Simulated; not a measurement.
# Zone-centre vibrations of BP

BP in the hexagonal space group P6₃mc, a = 3.156 Å and c = 5.237 Å. Zone-centre modes computed with LDA by linear response (a plane-wave cutoff of 1034 eV and 12 × 12 × 6 k-points). Each line is drawn with a width of 8 cm⁻¹, chosen for the plot; the lines are those of transverse modes, and the longitudinal ones of polar modes lie higher.

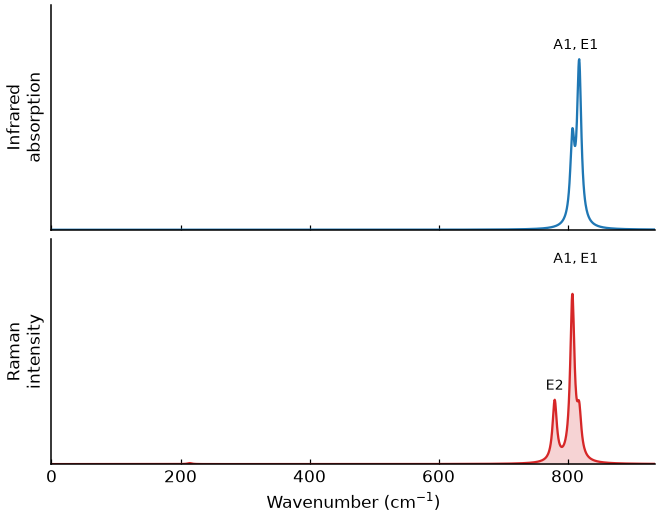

## Questions

1. At which wavenumber is the strongest infrared line?
2. How many lines does the infrared spectrum show, counting those above 3 % of the strongest?
3. Is there a mode that shows in both spectra, and what does that say about the crystal?

## Answers

1. 818.1 cm⁻¹.
2. Two, although there are 9 optical modes at the zone centre.
3. Yes, at 808 and 818 cm⁻¹, so the crystal has no centre of inversion.

| frequency (cm⁻¹) | modes | infrared (strongest = 100) | Raman (strongest = 100) |
| --- | --- | --- | --- |
| 214.2 | 2 | 0 | 0.6 |
| 519.8 | 1 | 0 | 0 |
| 775.6 | 1 | 0 | 0 |
| 780.1 | 2 | 0 | 37 |
| 807.5 | 1 | 51 | 100 |
| 818.1 | 2 | 100 | 25 |

BP normally takes another structure (F4̄3m).

Measured cost: 1.9 min on 8 threads of Intel Xeon at 2.70GHz, shared host (DFPT phonons and Raman tensors, LDA, BP, 4 atoms, k-mesh 12×12×6, cutoff 1034 eV).
